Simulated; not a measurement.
# Relaxation around a Si vacancy in SiO₂

A Si vacancy in SiO₂, a crystal with space group P3₁21: charge state −2, in a supercell of 71 atoms whose total spin moment was set to 2 μB. The atoms were relaxed with r²SCAN.

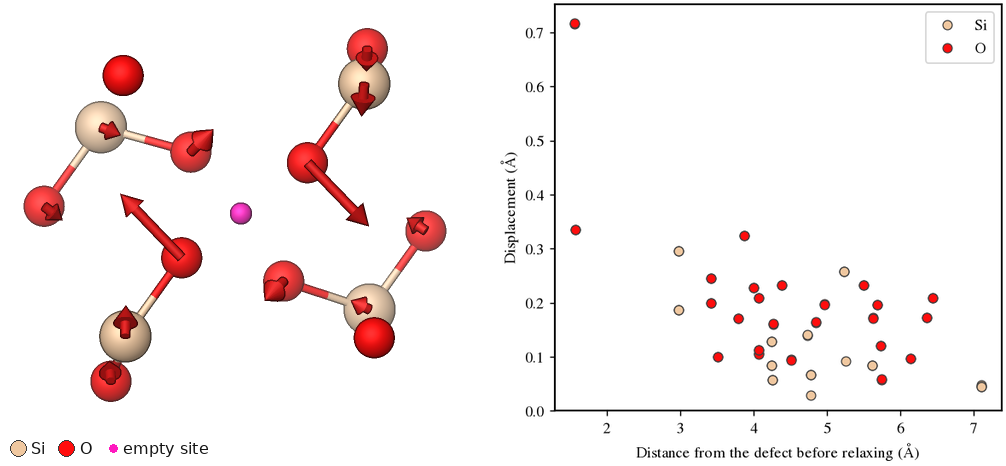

Left: the surroundings of the defect before relaxing, with arrows 2 times as long as the displacements. Right: how far each atom moves.

The nearest neighbours of the empty site are four O. Some of them move toward it and others away: O from 1.56–1.57 Å to 1.50–1.79 Å. Most of their motion is sideways: the closest two of them approach each other from 2.54 to 2.36 Å. The largest displacement is 0.72 Å; beyond 4.8 Å, half the shortest distance between a defect and its periodic image, no atom moves by more than 0.26 Å.

Cost of the run (relaxation of atoms, r2SCAN, spin-polarised, Si23O48, 71 atoms, charge -2, k-mesh 1×1×1, cutoff 500 eV): 6.3 min of wall time on 4 threads of Arm Neoverse V2, shared host.
